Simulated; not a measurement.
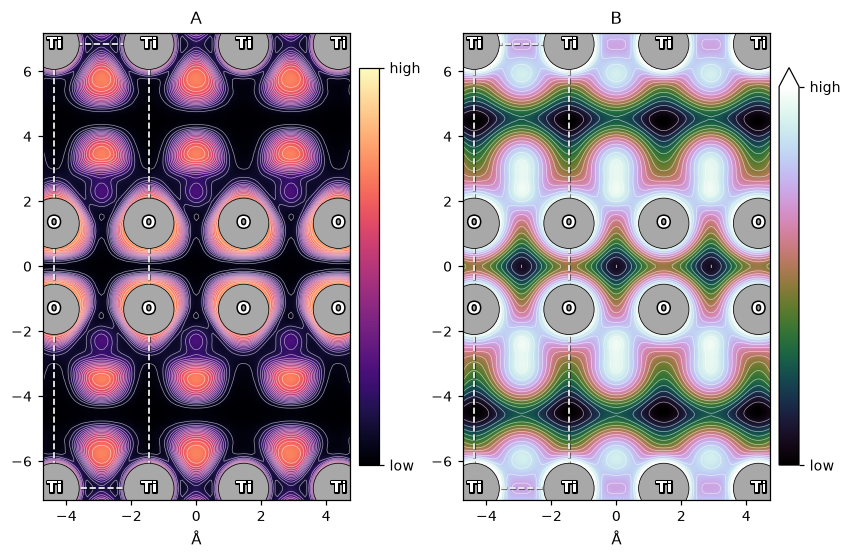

TiO2: 2 fields on the (100) plane of the conventional cell, with unlabelled colour scales. Grey discs cover the atomic cores.

Space group R-3m; a structure from a database of computed crystals, not necessarily the ambient phase; computed without spin polarisation; PAW files of the earlier set (soft_1).

Computed with DFT LDA+D3(BJ), scalar-relativistic, plane waves, PAW.

Question: Which field does each panel show? The fields are: electron localisation function and valence pseudo-density.

Answer: Panel A: electron localisation function. Panel B: valence pseudo-density. From the grid: Ti–Ti (2.92 Å): ρ at the midpoint is about 0.27 e/Å³; the ELF is about 0.15 at the midpoint; no shared electron pair shows on this line.

Cost: the LDA+D3(BJ) single point behind this (3 atoms in its input) needed 19 s (wall time) on one thread of Arm Neoverse N1, with a peak memory of 0.37 GiB. The host was shared, so the time is rough. The program was a development build.
